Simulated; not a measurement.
# KCl: relaxation and properties

The task, for KCl: relax cell and atoms and fit an equation of state.

Program: an electronic-structure code. Level of theory: DFT PBE, scalar-relativistic, plane waves, PAW. These are calculated values, not measurements.

### Step 1. The starting structure

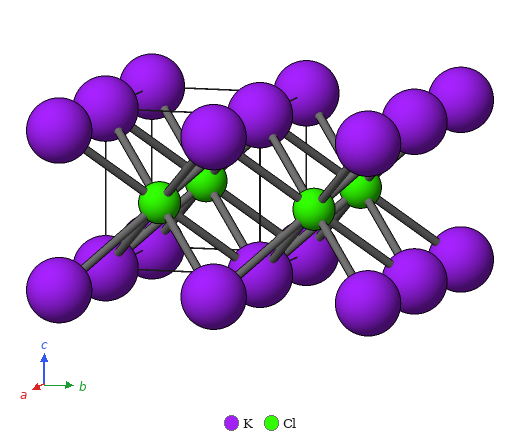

The starting structure, seen slightly off an axis (potassium purple, chlorine green). 2×2×1 cells are drawn. Atoms on the faces are drawn again on the opposite ones.

Structure file:

```
CELL_PARAMETERS angstrom
3.63400 0.00000 0.00000
0.00000 3.63400 0.00000
0.00000 0.00000 3.63400
ATOMIC_POSITIONS crystal
K 0.00000 0.00000 0.00000
Cl 0.50000 0.50000 0.50000
```

The structure comes from the Crystallography Open Database.

### Step 2. Probe: one point at the start

The input, input.yaml:

```yaml
crystal:
  lattice:
    - [3.634, 0.0, 0.0]
    - [0.0, 3.634, 0.0]
    - [0.0, 0.0, 3.634]
  atoms:
    - { symbol: K, position: [0.0, 0.0, 0.0] }
    - { symbol: Cl, position: [0.5, 0.5, 0.5] }
basis:
  ecutwfc: 420
kpoints:
  mp_grid: { grid: [6, 6, 6] }
hamiltonian:
  xc: pbe
scf:
  occupations: { method: gaussian, width: 0.1 }
output:
  forces: true
  stress: true
  eigenvalues: true
```

Launch:

```sh
$ dft run input.yaml --threads 1 --pin off --max-ram 2560MiB --backend cpu --events-out ev --progress --plain --runs-dir out
```

Log, cut to the lines that bear on the results:

```text
[...]
SCF converged after 6 iterations
Free energy (F): -2620.969433 eV
[...]
E sigma→0 (E₀):  -2620.969433 eV
Fermi energy:    6.359479 eV
[...]
--- Forces (eV/Å), atoms counted from 1 ---
  atom   1  K     -0.00000000    -0.00000000     0.00000000
  atom   2  Cl     0.00000000    -0.00000000    -0.00000000
[...]
--- Stress (GPa, compression-positive) ---
        4.463369      -0.000000       0.000000
        0.000000       4.463369       0.000000
        0.000000      -0.000000       4.463369
  P = ⅓ Tr σ = 4.4634 GPa (44.634 kbar)
--- Band table (eV; the first three rows and the last of 20) ---
  k-point 0: bands = ["-24.2446", "-9.3474", "-7.5906", "-7.5906", "-7.5906", "3.3362", "3.3362", "3.3362", "9.1502", "9.9269", "9.9269", "14.5327"]
[...]
```

Wall time 0.46 s (1 thread of Intel Xeon 6975P-C (Granite Rapids), shared host); peak memory 0.34 GiB.

From the probe: pressure 4.5 GPa, largest force 0.00 eV/Å, gap on this mesh 5.58 eV.

### Step 3. Relaxing cell and atoms

Edit input.yaml of step 2 so:

```diff
@@ -15,3 +15,3 @@
 scf:
-  occupations: { method: gaussian, width: 0.1 }
+  occupations: { method: gaussian, width: 0.02 }
 output:
@@ -20 +20,10 @@
   eigenvalues: true
+  write_density: true
+  write_potential: true
+  elf: true
+  volumetric_format: npy
+relax:
+  adjacent_minimum: "off"
+  f_tol: 0.005
+  max_steps: 80
+  cell: { stress_tol: 0.05 }
```

Launch:

```sh
$ dft run input.yaml --threads 1 --pin off --max-ram 2560MiB --backend cpu --events-out ev --progress --plain --runs-dir out
```

Log:

```text
Warning: RAYON_NUM_THREADS=1 ignored (pool sized by the plan → 1); use --threads N
Engine: dft, x86_64-unknown-linux-gnu
Pseudopotentials: kind: paw
Pseudopotential: K, paw, valence charge 9, recommended cutoff 420 eV (normal), K.paw
Pseudopotential: Cl, paw, valence charge 7, recommended cutoff 420 eV (normal), Cl.paw
Functional definition: PBE
  parameter kappa = 0.804
  parameter beta = 0.06672455060314922
  exchange = pbe_x(kappa = kappa, mu = beta*pi^2/3)
  correlation = pbe_c(beta = beta)
Crystal: 2 atoms, lattice volume = 47.990 Å³
Basis set: ecut = 420 eV, 925 PW (Γ), exchange–correlation on 50×50×50 points (8 copies of the dense FFT grid, shifted against one another)
Bands: 12, of which v1, the nominal top of the filled ones, is band 8 counted from 1 (7 counted from 0)
Symmetry: 48 space group operations
Space group: Pm-3m (ITA 221), of the structure as read, at distance tolerance 3.6e-5 Å
k-points: 20 of 216
Non-local potential: K, projectors of the file, l = 0: 3, l = 1: 2, l = 2: 2
Non-local potential: Cl, projectors of the file, l = 0: 2, l = 1: 2, l = 2: 2
PAW form: soft (Blöchl's): semilocal exchange-correlation on the pseudo side does not see the compensation charge
PAW one-centre angular grid: K, 110 points (default); XC on 64 Gauss nodes
PAW one-centre angular grid: Cl, 110 points (default); XC on 64 Gauss nodes
Initial density: superposition of atomic densities (neutral atoms: chi_scale 0, normalization atom), corrected by the library's trained network
Initial wavefunctions: pseudopotential atomic-orbital guess
Functional: x = pbe(κ = 0.804, μ = 0.2195149727645171), c = pbe(β = 0.06672455060314922)
SCF iter   1: F=—  HF=-2620.969670 eV  |F-HF|=—  |Δ(HF+E_count)|=         —  Δρ=2.87e-4  dr2=5.94e-5  ethr=1.77e-3  ⟨swp⟩=6.0  Hψ=1551  notcnv=0
preconditioner: auto → none  [insulator: Δε(μ)=5.571 eV  Ē_g=15.641 eV  σ=0.020 eV  W_gap=1.00  n_scr=6 (ndim 8)  ℏωp=20.1 eV  f_vac=0.000  D(μ)=0.00/eV (n_scr^D=0)  ε∞_Penn≈2.6]
SCF iter   2: F=—  HF=-2620.969452 eV  |F-HF|=—  |Δ(HF+E_count)|=   2.17e-4  Δρ=2.80e-4  dr2=5.61e-5  ethr=3.71e-7  ⟨swp⟩=2.4  Hψ=602  notcnv=0
SCF iter   3: F=—  HF=-2620.969437 eV  |F-HF|=—  |Δ(HF+E_count)|=   1.56e-5  Δρ=1.48e-4  dr2=1.24e-5  ethr=3.50e-7  ⟨swp⟩=2.0  Hψ=380  notcnv=0
SCF iter   4: F=—  HF=-2620.969433 eV  |F-HF|=—  |Δ(HF+E_count)|=   3.86e-6  Δρ=3.97e-5  dr2=6.79e-7  ethr=7.75e-8  ⟨swp⟩=2.0  Hψ=298  notcnv=0
SCF iter   5: F=—  HF=-2620.969433 eV  |F-HF|=—  |Δ(HF+E_count)|=   3.17e-9  Δρ=2.10e-5  dr2=2.46e-7  ethr=4.24e-9  ⟨swp⟩=1.9  Hψ=361  notcnv=0
SCF iter   6: F=-2620.969433 eV  HF=-2620.969433 eV  |F-HF|=3.28e-8  |Δ(HF+E_count)|=   6.22e-8  Δρ=8.56e-6  dr2=4.29e-8  ethr=6.25e-10  ⟨swp⟩=8.4  Hψ=1223  notcnv=0
SCF 1 converged in 6 iterations: F = -2620.969433 eV  dr2 = 4.29e-8
relax step   1: F+E_penalty+E_count = -2620.96943288 eV  Δ(F+E_penalty+E_count) = +0.000e0 eV  max|allowed force component| = 3.369e-30 eV/Å  Δτ_max = 0.0000 Å  P = +4.463 GPa  Ω = 47.990 Å³  (6 SCF iters, dr2 threshold 1.00e-7 eV, accepted)
Crystal: 2 atoms, lattice volume = 53.013 Å³
Basis set: ecut = 420 eV, 1021 PW (Γ), exchange–correlation on 50×50×50 points (8 copies of the dense FFT grid, shifted against one another)
Initial density: handed on by an earlier stage of this run
Initial wavefunctions: those handed on with the density
iter 1 solved again at ethr=4.59e-5 eV; its pass at ethr=3.10e-3 eV (dr2=7.34e-3 eV) is discarded
SCF iter   1: F=—  HF=-2621.059736 eV  |F-HF|=—  |Δ(HF+E_count)|=         —  Δρ=2.45e-3  dr2=7.74e-3  ethr=4.59e-5  ⟨swp⟩=1.2  Hψ=1842  notcnv=0
preconditioner: auto → none  [insulator: Δε(μ)=5.195 eV  Ē_g=15.426 eV  σ=0.020 eV  W_gap=1.00  n_scr=6 (ndim 8)  ℏωp=19.1 eV  f_vac=0.008  D(μ)=0.00/eV (n_scr^D=0)  ε∞_Penn≈2.5]
SCF iter   2: F=—  HF=-2621.056435 eV  |F-HF|=—  |Δ(HF+E_count)|=   3.30e-3  Δρ=1.29e-3  dr2=7.03e-4  ethr=4.59e-5  ⟨swp⟩=2.6  Hψ=459  notcnv=0
SCF iter   3: F=—  HF=-2621.056315 eV  |F-HF|=—  |Δ(HF+E_count)|=   1.20e-4  Δρ=4.90e-4  dr2=9.82e-5  ethr=4.39e-6  ⟨swp⟩=2.0  Hψ=300  notcnv=0
SCF iter   4: F=—  HF=-2621.056239 eV  |F-HF|=—  |Δ(HF+E_count)|=   7.61e-5  Δρ=6.77e-5  dr2=1.94e-6  ethr=6.14e-7  ⟨swp⟩=3.0  Hψ=424  notcnv=0
SCF iter   5: F=-2621.056242 eV  HF=-2621.056241 eV  |F-HF|=2.44e-7  |Δ(HF+E_count)|=   2.12e-6  Δρ=1.94e-5  dr2=1.11e-7  ethr=1.25e-9  ⟨swp⟩=10.1  Hψ=1846  notcnv=0
SCF 2 converged in 5 iterations: F = -2621.056242 eV  dr2 = 1.11e-7
relax step   2: F+E_penalty+E_count = -2621.05624157 eV  Δ(F+E_penalty+E_count) = -8.681e-2 eV  max|allowed force component| = 9.368e-31 eV/Å  Δτ_max = 0.0000 Å  P = +1.351 GPa  Ω = 53.013 Å³  energy of the carried Pulay correction = -7.403e-5 eV  (5 SCF iters, dr2 threshold 2.00e-7 eV, accepted)
Crystal: 2 atoms, lattice volume = 55.533 Å³
Basis set: ecut = 420 eV, 1045 PW (Γ), exchange–correlation on 50×50×50 points (8 copies of the dense FFT grid, shifted against one another)
iter 1 solved again at ethr=1.22e-5 eV; its pass at ethr=3.10e-3 eV (dr2=1.96e-3 eV) is discarded
SCF iter   1: F=—  HF=-2621.069825 eV  |F-HF|=—  |Δ(HF+E_count)|=         —  Δρ=1.21e-3  dr2=2.00e-3  ethr=1.22e-5  ⟨swp⟩=1.1  Hψ=1795  notcnv=0
preconditioner: auto → none  [insulator: Δε(μ)=4.935 eV  Ē_g=15.305 eV  σ=0.020 eV  W_gap=1.00  n_scr=6 (ndim 8)  ℏωp=18.6 eV  f_vac=0.010  D(μ)=0.00/eV (n_scr^D=0)  ε∞_Penn≈2.5]
SCF iter   2: F=—  HF=-2621.068979 eV  |F-HF|=—  |Δ(HF+E_count)|=   8.46e-4  Δρ=6.15e-4  dr2=1.72e-4  ethr=1.22e-5  ⟨swp⟩=2.4  Hψ=450  notcnv=0
SCF iter   3: F=—  HF=-2621.068857 eV  |F-HF|=—  |Δ(HF+E_count)|=   1.22e-4  Δρ=2.38e-4  dr2=2.50e-5  ethr=1.08e-6  ⟨swp⟩=2.0  Hψ=300  notcnv=0
SCF iter   4: F=—  HF=-2621.068859 eV  |F-HF|=—  |Δ(HF+E_count)|=   1.81e-6  Δρ=7.79e-5  dr2=3.66e-6  ethr=1.56e-7  ⟨swp⟩=2.0  Hψ=349  notcnv=0
SCF iter   5: F=-2621.068859 eV  HF=-2621.068859 eV  |F-HF|=1.00e-7  |Δ(HF+E_count)|=   2.77e-7  Δρ=1.49e-5  dr2=1.16e-7  ethr=1.25e-9  ⟨swp⟩=6.2  Hψ=1481  notcnv=0
SCF 3 converged in 5 iterations: F = -2621.068859 eV  dr2 = 1.16e-7
relax step   3: F+E_penalty+E_count = -2621.06885890 eV  Δ(F+E_penalty+E_count) = -1.262e-2 eV  max|allowed force component| = 7.560e-31 eV/Å  Δτ_max = 0.0000 Å  P = +0.302 GPa  Ω = 55.533 Å³  energy of the carried Pulay correction = -1.085e-4 eV  (5 SCF iters, dr2 threshold 2.00e-7 eV, accepted)
Crystal: 2 atoms, lattice volume = 56.396 Å³
Basis set: ecut = 420 eV, 1141 PW (Γ), exchange–correlation on 50×50×50 points (8 copies of the dense FFT grid, shifted against one another)
iter 1 solved again at ethr=1.46e-6 eV; its pass at ethr=3.10e-3 eV (dr2=2.33e-4 eV) is discarded
SCF iter   1: F=—  HF=-2621.069830 eV  |F-HF|=—  |Δ(HF+E_count)|=         —  Δρ=4.10e-4  dr2=2.37e-4  ethr=1.46e-6  ⟨swp⟩=2.4  Hψ=1781  notcnv=0
preconditioner: auto → none  [insulator: Δε(μ)=4.832 eV  Ē_g=15.259 eV  σ=0.020 eV  W_gap=1.00  n_scr=6 (ndim 8)  ℏωp=18.5 eV  f_vac=0.010  D(μ)=0.00/eV (n_scr^D=0)  ε∞_Penn≈2.5]
SCF iter   2: F=—  HF=-2621.069730 eV  |F-HF|=—  |Δ(HF+E_count)|=   9.99e-5  Δρ=2.11e-4  dr2=2.06e-5  ethr=1.46e-6  ⟨swp⟩=2.4  Hψ=422  notcnv=0
SCF iter   3: F=—  HF=-2621.069648 eV  |F-HF|=—  |Δ(HF+E_count)|=   8.25e-5  Δρ=8.15e-5  dr2=3.00e-6  ethr=1.29e-7  ⟨swp⟩=2.0  Hψ=300  notcnv=0
SCF iter   4: F=—  HF=-2621.069648 eV  |F-HF|=—  |Δ(HF+E_count)|=   2.73e-7  Δρ=2.47e-5  dr2=3.76e-7  ethr=1.88e-8  ⟨swp⟩=2.2  Hψ=333  notcnv=0
SCF iter   5: F=-2621.069648 eV  HF=-2621.069648 eV  |F-HF|=1.25e-8  |Δ(HF+E_count)|=   5.32e-8  Δρ=4.62e-6  dr2=1.08e-8  ethr=1.25e-9  ⟨swp⟩=8.5  Hψ=1637  notcnv=0
SCF 4 converged in 5 iterations: F = -2621.069648 eV  dr2 = 1.08e-8
relax step   4: F+E_penalty+E_count = -2621.06964820 eV  Δ(F+E_penalty+E_count) = -7.893e-4 eV  max|allowed force component| = 6.409e-31 eV/Å  Δτ_max = 0.0000 Å  P = +0.000 GPa  Ω = 56.396 Å³  energy of the carried Pulay correction = -1.199e-4 eV  (5 SCF iters, dr2 threshold 2.00e-7 eV, accepted)
Basis set: ecut = 420 eV, 1141 PW (Γ), exchange–correlation on 54×54×54 points (8 copies of the dense FFT grid, shifted against one another)
Initial wavefunctions: pseudopotential atomic-orbital guess (no wavefunctions were taken with the density)
iter 1 solved again at ethr=1.70e-7 eV; its pass at ethr=3.10e-3 eV (dr2=2.73e-5 eV) is discarded
SCF iter   1: F=—  HF=-2621.069905 eV  |F-HF|=—  |Δ(HF+E_count)|=         —  Δρ=9.59e-5  dr2=5.87e-7  ethr=1.70e-7  ⟨swp⟩=3.0  Hψ=2212  notcnv=0
preconditioner: auto → none  [insulator: Δε(μ)=4.812 eV  Ē_g=15.254 eV  σ=0.020 eV  W_gap=1.00  n_scr=6 (ndim 8)  ℏωp=18.5 eV  f_vac=0.009  D(μ)=0.00/eV (n_scr^D=0)  ε∞_Penn≈2.5]
SCF iter   2: F=—  HF=-2621.069923 eV  |F-HF|=—  |Δ(HF+E_count)|=   1.83e-5  Δρ=4.84e-5  dr2=1.45e-7  ethr=3.67e-9  ⟨swp⟩=2.4  Hψ=341  notcnv=0
SCF iter   3: F=—  HF=-2621.069929 eV  |F-HF|=—  |Δ(HF+E_count)|=   6.50e-6  Δρ=1.26e-6  dr2=2.80e-10  ethr=9.09e-10  ⟨swp⟩=2.0  Hψ=380  notcnv=0
SCF iter   4: F=—  HF=-2621.069929 eV  |F-HF|=—  |Δ(HF+E_count)|=   1.05e-9  Δρ=4.25e-7  dr2=1.36e-10  ethr=1.00e-12  ⟨swp⟩=6.2  Hψ=1060  notcnv=0
SCF iter   5: F=-2621.069929 eV  HF=-2621.069929 eV  |F-HF|=3.18e-12  |Δ(HF+E_count)|=  3.18e-11  Δρ=8.02e-8  dr2=1.96e-12  ethr=1.00e-12  ⟨swp⟩=4.0  Hψ=1058  notcnv=0
SCF 5 converged in 5 iterations: F = -2621.069929 eV  dr2 = 1.96e-12
relax step   5: F+E_penalty+E_count = -2621.06992943 eV  Δ(F+E_penalty+E_count) = -2.812e-4 eV  max|allowed force component| = 8.053e-31 eV/Å  Δτ_max = 0.0000 Å  P = +0.010 GPa  Ω = 56.396 Å³  stress off target by 9.79e-3 GPa  SCF on the basis re-selected at this cell (its energy is not comparable with the rows above)  (5 SCF iters)
basis re-selected at this cell: Δ(F+E_penalty+E_count) = -2.812e-4 eV, ΔP = +0.010 GPa vs the last step (what re-selecting the basis moved, of the pressure what is left beyond the Pulay correction that the steps carried, after the strain that the cell walked since its last selection, with what the two solves' SCF thresholds leave and, on support functions, any second-order correction that the steps lacked; it is no measure of the basis error at this ecutwfc). The dense FFT grid was sized anew with the basis: this SCF ran on 27×27×27 points, the steps before it on 25×25×25, so part of this shift can come from that change (see relax.cell in the input reference). This SCF's stress stands 9.79e-3 GPa from its target on what of the cell is left free (relax.cell.stress_tol is 5.00e-2 GPa) and its largest allowed force component is 8.05e-31 eV/Å (relax.f_tol is 5.00e-3 eV/Å): within both
SCF converged after 5 iterations
Free energy (F): -2621.069929 eV
Harris-Foulkes:  -2621.069929 eV  (|F-HF|=3.18e-12)
Internal energy: -2621.069929 eV  (E = F + TS)
E sigma→0 (E₀):  -2621.069929 eV
Fermi energy:    4.567713 eV
--- Per-component energies (eV) ---
  E_band       = -120.091665
  E_kinetic    = 415.737475
  E_local      = -759.553589  (includes V_loc(G=0)·N_el)
  E_nonlocal   = 40.992071
  E_hartree    = 248.202405
  E_xc         = -243.127146
  E_vxc        = -287.981378  (∫ρ·V_xc dr)
  E_paw        = -1441.111273  (= ΣΔE_a)
  E_vpaw       = -25.691154  (= ΣTr[D̂ρ^β])
  E_aug_tail   = 0.000087  (compensation charges beyond the density's cutoff)
  E_ewald      = -882.209957
  E_smearing   = -0.000000  (= −TS)
  E_closure    = 0.000000  (closes the sum)
  Σ components = -2621.069929   (vs F -2621.069929, Δ=0.00e0)
--- Forces (eV/Å), atoms counted from 1 ---
  atom   1  K     -0.00000000     0.00000000     0.00000000
  atom   2  Cl     0.00000000    -0.00000000    -0.00000000
  max |Σ_I F_I| component: 1.54e-30 eV/Å
--- Stress (GPa, compression-positive) ---
        0.009788       0.000000      -0.000000
        0.000000       0.009788       0.000000
        0.000000       0.000000       0.009788
  P = ⅓ Tr σ = 0.0098 GPa (0.098 kbar)
--- Band table (eV; the first three rows and the last of 20) ---
  k-point 0: bands = ["-25.8889", "-10.4106", "-9.2752", "-9.2752", "-9.2752", "1.9586", "1.9586", "1.9586", "6.9735", "8.7193", "8.7193", "12.7271"]
  k-point 1: bands = ["-25.8841", "-10.4541", "-9.2676", "-9.2676", "-9.2408", "1.4812", "1.9570", "1.9570", "7.5847", "8.9432", "9.2513", "12.6359"]
  k-point 2: bands = ["-25.8744", "-10.5425", "-9.2522", "-9.2522", "-9.1655", "0.7216", "1.9529", "1.9529", "8.8646", "9.5535", "10.2463", "12.5599"]
  k-point 19: bands = ["-25.8348", "-10.0087", "-9.4448", "-9.4448", "-9.4448", "0.8469", "0.8469", "0.8469", "10.9399", "10.9399", "10.9399", "12.0255"]
--- Relaxed structure (4 steps of the walk, 4 accepted, 1 SCFs on fresh bases) ---
  F+E_penalty+E_count = -2621.06992943 eV   max|allowed force component| = 8.053e-31 eV/Å   (the final SCF, on the basis selected at the relaxed cell)
  cell:  # Å, volume = 56.3956 Å³
    - [3.834850685040078, 1.2518544638517031e-33, -1.4765462906968807e-33]
    - [-2.888894916580855e-34, 3.834850685040078, -1.2839532962581572e-34]
    - [-1.4765462906968807e-33, -1.2839532962581572e-34, 3.834850685040078]
  atoms:
    - { symbol: K, position: [1.0489092868093988e-35, -4.416460154992174e-36, -2.7602875968675986e-36] }
    - { symbol: Cl, position: [0.5, 0.5, 0.5] }
```

Wall time 2.6 s (1 thread of Intel Xeon 6975P-C (Granite Rapids), shared host); peak memory 0.37 GiB.

The steps of the relaxation:

| step | energy from step 1 (eV/cell) | largest force component (eV/Å) | pressure (GPa) | volume (Å³) |
| --- | --- | --- | --- | --- |
| 1 | 0.0000 | 0.0000 | 4.46 | 47.99 |
| 2 | -0.0868 | 0.0000 | 1.35 | 53.01 |
| 3 | -0.0994 | 0.0000 | 0.30 | 55.53 |
| 4 | -0.1002 | 0.0000 | 0.00 | 56.40 |
| 5 | -0.1005 | 0.0000 | 0.01 | 56.40 |

Step 1 is the start. Step 5 repeats the geometry before it on a plane-wave basis chosen anew for that cell, so its energy need not be comparable with the rows above.

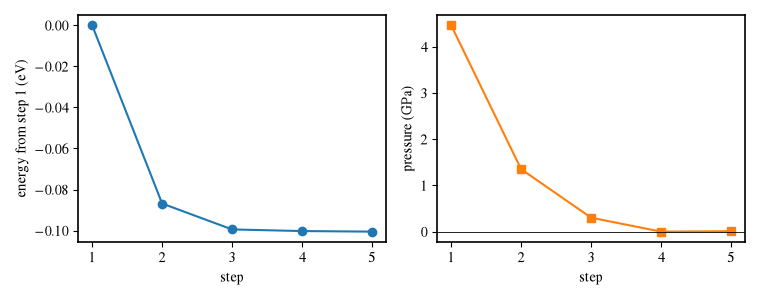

Energy and pressure along the relaxation.

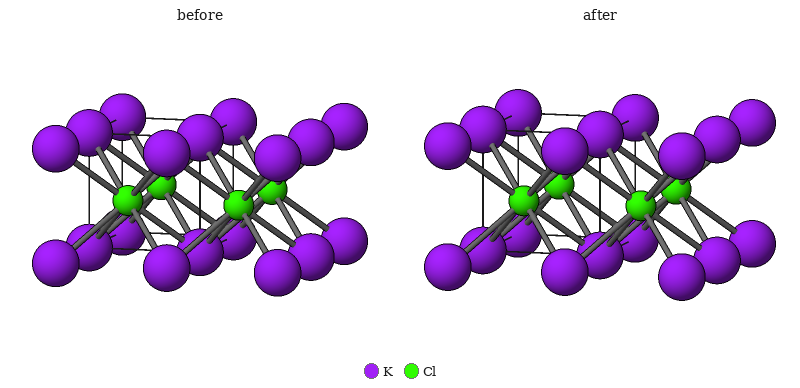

Before and after, at one scale.

|  | before | after | change |
| --- | --- | --- | --- |
| a (Å) | 3.634 | 3.835 | +5.5 % |
| b (Å) | 3.634 | 3.835 | +5.5 % |
| c (Å) | 3.634 | 3.835 | +5.5 % |
| volume (Å³/atom) | 24.00 | 28.20 | +17.5 % |
| shortest distance (Å) | 3.147 | 3.321 | +5.5 % |
| space group (0.01 Å) | Pm-3m | Pm-3m | same |

Forces and stress were held to the start's 48 operations: a distortion of lower symmetry was not tested.

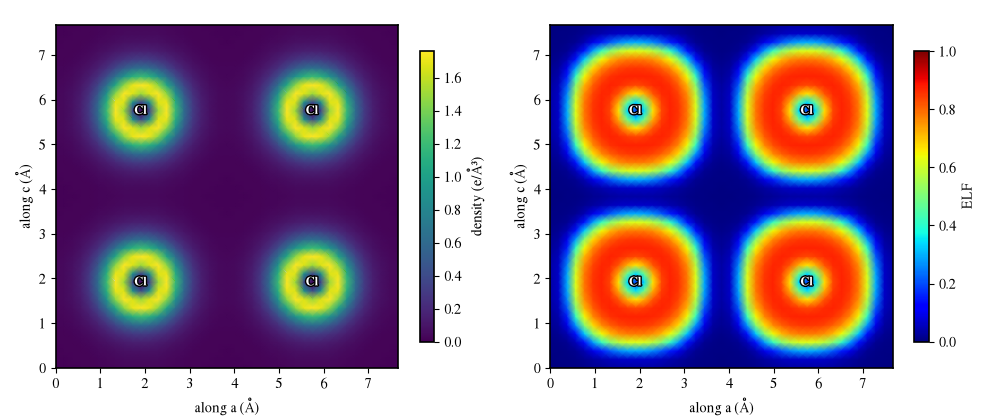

Density (left) and ELF (right) in a lattice plane of the grid's cell (edges 3.83 and 3.83 Å, at 0.500 of the third edge), which holds Cl. Only atoms in the plane are labelled. Both are smooth fields of the valence electrons: close to the nuclei they are not physical.

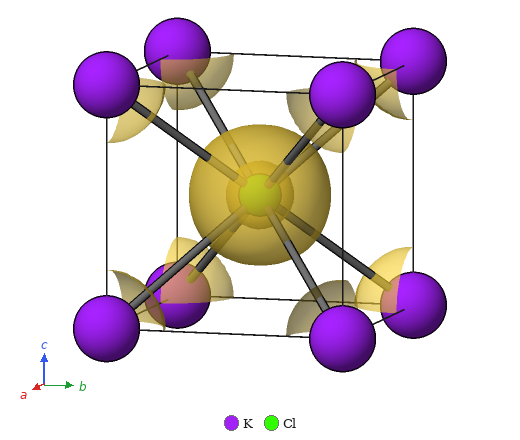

Surface of ELF = 0.81, drawn in one cell.

The highest ELF values outside the cores: 0.87 in the shell around Cl, 0.8 Å from Cl.

(Continued in part 2 of 2.)
